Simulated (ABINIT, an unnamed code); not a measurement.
## CsH: heat capacity C_V against temperature, fitted and tested on a withheld row

System: CsH, 1 Cs and 1 H in the cell, space group Pm-3m. Cell as run: a = 3.637, b = 3.637, c = 3.637 Å, angles 90.0, 90.0, 90.0°, 2 atoms. From the study “CsH (Pm-3m): the gap against temperature”.

Method: DFT LDA, scalar-relativistic, plane waves, PseudoDojo norm-conserving pseudopotentials (ABINIT 10.8.3). Settings shared by all rows: cutoff 31 Ha, 6×6×6 k-mesh, nonlocal form spherical harmonics, fixed occupations, 2×2×2 q-mesh, DOS mesh 12×12×12. Electron-phonon coupling alone, on the mass shell and without the expansion of the lattice, changes the 2.42 eV Kohn-Sham gap of CsH (Pm-3m) by -138 meV at 0 K and by -101 meV at 300 K, in the last sum; the other sums gave +59, -87 and -131 meV at 0 K, so the value is not converged. These are harmonic frequencies at zero temperature: anharmonic shifts and linewidths and thermal expansion are left out. Spin-orbit coupling is left out, which can matter for the heavy elements here. The q mesh stands for a supercell only 7.3 Å across, so branches between the solved wavevectors are rough.

Harmonic thermodynamic functions per atom, summed over the density of states scaled to three modes an atom; melting is ignored.

Results; the value marked ? is withheld:

| temperature (K) | heat capacity C_V (J/mol-atom/K) |
| --- | --- |
| 0 | 0.00 |
| 50 | 9.54 |
| 100 | 12.05 |
| 200 | 16.55 |
| 300 | 19.87 |
| 400 | 21.70 |
| 500 | 22.74 |
| 600 | 23.35 |
| 700 | 23.75 |
| 800 | ? |
| 900 | 24.20 |
| 1000 | 24.34 |

Fit the rows given and predict the heat capacity C_V at temperature = 800 K.

**Law.** At high temperature the harmonic heat capacity approaches 3R as C_V = 3R (1 − Θ²/20T² + b/T⁴), a parabola in 1/T², with Θ the second-moment Debye temperature. Only rows above 0.85 × 3R are used. In symbols, C_V = c0 + c1 w + c2 w², w = 10⁴/T², with heat capacity C_V in J/mol-atom/K.

**Fit.** Least squares on 6 rows gives c0 = 24.9279, c1 = -60.5846 and c2 = 143.359.

```csv
temperature (K),w,computed,fit,computed − fit
400,0.0625,21.70,21.701,-0.001
500,0.04,22.74,22.734,0.006
600,0.027778,23.35,23.356,-0.006
700,0.020408,23.75,23.751,-0.001
900,0.012346,24.20,24.202,-0.002
1000,0.01,24.34,24.336,0.004
```

The intercept, 24.93, stands against 3R = 24.94 J/(mol K). From the linear term, Θ = √(−20 × 10⁴ c1 / c0) = 697 K.

**Prediction.** At temperature = 800 K, w = 0.015625, so the law predicts 24.016 J/mol-atom/K. The computed value is 24.02 J/mol-atom/K, within one unit of its last digit of the prediction. The row lies between fitted rows, so this is an interpolation. The miss is of the size of the rounding of the printed values.

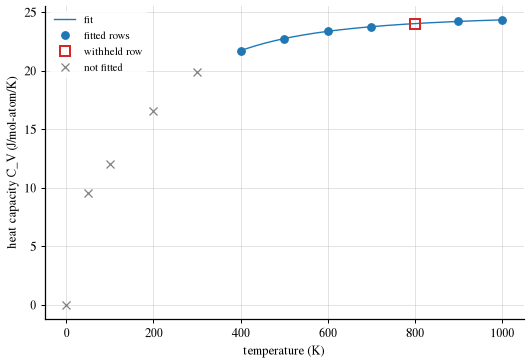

The rows, the fitted law and the withheld row.

Measured cost of this study's runs, whether or not they are used above (ABINIT, LDA, CsH, 2 atoms, k-mesh 6×6×6, cutoff 31 Ha), on shared hosts:

| run | q-mesh | hardware | wall time |
| --- | --- | --- | --- |
| single point | – | 2 MPI ranks of Arm Neoverse N1 | 11 s |
| phonons by linear response | 2×2×2 | 2 MPI ranks of Arm Neoverse N1 | 6.8 min |
| phonon density of states | 2×2×2 | 1 thread of Arm Neoverse N1 | 2.4 s |

Each time is that of one step. Some steps read the files of earlier runs, which need not all be listed here.

[Host names and launcher messages were left out of these logs when they were recorded.]

[Logs are printed without paths, hosts, clocks, repeated set-up lines and the standing remarks that a program may print on its own settings, such as how far it seeks lower states.]

[Hosts, paths, dates, database ids (printed as entryN), source tags and the programs' standing remarks are cut or masked in the printed files.]
